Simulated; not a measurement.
# GeNH (singlet): trial inputs and their diagnosis

1 input is run for GeNH (singlet) as typed; the log has to tell whether the result can be used and what must change.

Program: an electronic-structure code, Gaussian basis. Level of theory: the settings change from run to run. These are calculated values, not measurements.

15 further runs of the same task are left out: 3 for a known fault of the program, 6 that didn't finish, 6 set aside as unsound or not needed.

## 1. The system

The geometry is a PBE0/def2-TZVP stationary point (not a proven minimum). No spin-orbit coupling is included. The filled d shell of Ge may be among the frozen orbitals whatever the setting's name suggests; the logs give the count.

3 atoms, charge 0, spin multiplicity 1.

Atoms are counted from 1 here; the program's logs count them from 0.

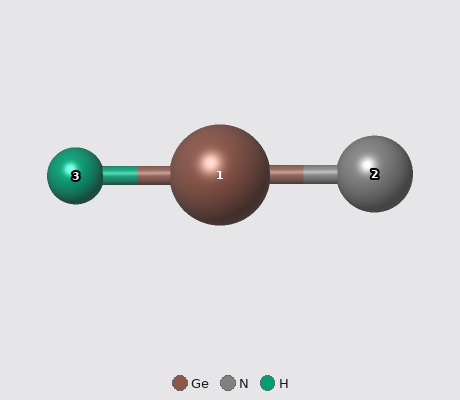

The structure; germanium brown, nitrogen grey, hydrogen teal; atoms are numbered from 1 in the order of the file.

## 2. Input 1

in.yaml reads:

```yaml
crystal:
  periodic: [false, false, false]
  atoms:
    - {symbol: Ge, position_ang: [0.300000, 0.300000, -1.542021]}
    - {symbol: N, position_ang: [0.000000, 0.000000, -1.592021]}
    - {symbol: H, position_ang: [0.000000, 0.000000, 1.555872]}
basis:
  gaussian: {orbitals: def2-TZVP}
magnetization: {spin_polarized: false}
correlation: {method: ccsd_t, electrons: valence}
scf: {omitted_lower_state_checks: [cluster_reference]}
```

Command:

```console
> dft run in.yaml --threads 1 --pin off --events-out ev --progress --plain --max-ram 2393MiB
```

Log:

```text
Functional definition: HF
  name "HF"
  cite "Fock, Z. Phys. 61, 126 (1930) doi:10.1007/BF01340294"
  parent pbe
  exchange = exact_x
  correlation = 0
these checks for a lower state are left out or cut short: cluster_reference
576 factors; integrals over basis functions are off by at most 5.5e-4 eV
mean field evaluation 1: about -57184.8480 eV, gradient 5.0e1 eV
mean field evaluation 2: about -57185.2619 eV, gradient 5.0e1 eV
mean field evaluation 4: about -57188.4139 eV, gradient 3.1e0 eV
mean field evaluation 8: about -57188.4328 eV, gradient 2.7e-1 eV
mean field evaluation 16: about -57188.4333 eV, gradient 2.5e-6 eV
a density is far from that of the atoms, so the factors are made again for it
656 factors; integrals over basis functions are off by at most 3.1e-4 eV
mean field evaluation 32: about -57188.4316 eV, gradient 8.8e-1 eV
mean field -57188.43386319 eV, -2101.6361807594 hartree, gradient 2.6e-6 eV, S^2 0.000000; 1 other end points of the search recorded, 0 dependent functions left out
10 core orbitals not correlated: weight in the atoms' cores, before any rotation towards them, 0.901 or more for the frozen orbitals, at most 0.095 for the correlated occupied ones
reference -57188.43386319 eV, -2101.6361807594 hartree; 10, 10 occupied and 65, 65 virtual orbitals, 656 factors
second order -10.59154647 eV of doubles, -0.00000000 eV of singles
cycle   1  -10.48719601 eV  change    1.0e-1 eV  update   7.4e-2
cycle   2  -10.78343337 eV  change   -3.0e-1 eV  update   3.6e-2
cycle   3  -10.84783339 eV  change   -6.4e-2 eV  update   3.1e-2
cycle   4  -10.81808056 eV  change    3.0e-2 eV  update   2.0e-2
cycle   5  -10.82949776 eV  change   -1.1e-2 eV  update   1.1e-2
cycle   6  -10.83993289 eV  change   -1.0e-2 eV  update   5.0e-3
cycle   7  -10.83781178 eV  change    2.1e-3 eV  update   2.5e-3
cycle   8  -10.83726989 eV  change    5.4e-4 eV  update   1.2e-3
cycle   9  -10.83826463 eV  change   -9.9e-4 eV  update   4.3e-4
cycle  10  -10.83800976 eV  change    2.5e-4 eV  update   2.0e-4
cycle  11  -10.83813629 eV  change   -1.3e-4 eV  update   6.7e-5
cycle  12  -10.83816769 eV  change   -3.1e-5 eV  update   2.3e-5
cycle  13  -10.83816680 eV  change    8.9e-7 eV  update   8.1e-6
perturbative correction -0.29632292 eV, -0.0108896664 hartree
Total energy: -57199.56835290 eV, -2102.0453657093 hartree
Checks for a lower state left out: cluster_reference
```

Run time: 3.9 s. Hardware: 1 thread of Arm Neoverse V1, shared host.

**Diagnosis.** The run converged, which proves nothing about the input. One atom lies on top of another. The shortest distance is 0.43 Å, against 1.52 Å in the geometry of step 1. Its energy belongs to another geometry. Cure: restore its position.

## 3. Summary

```csv
input,level,ended,cause,time
1,CCSD(T) on RHF/def2-TZVP,converged,one atom lies on top of another,3.9 s
```

1 converged. The input that converges on a wrong geometry or spin is the dangerous one: no error points at it, so geometry and ⟨S²⟩ have to be checked.
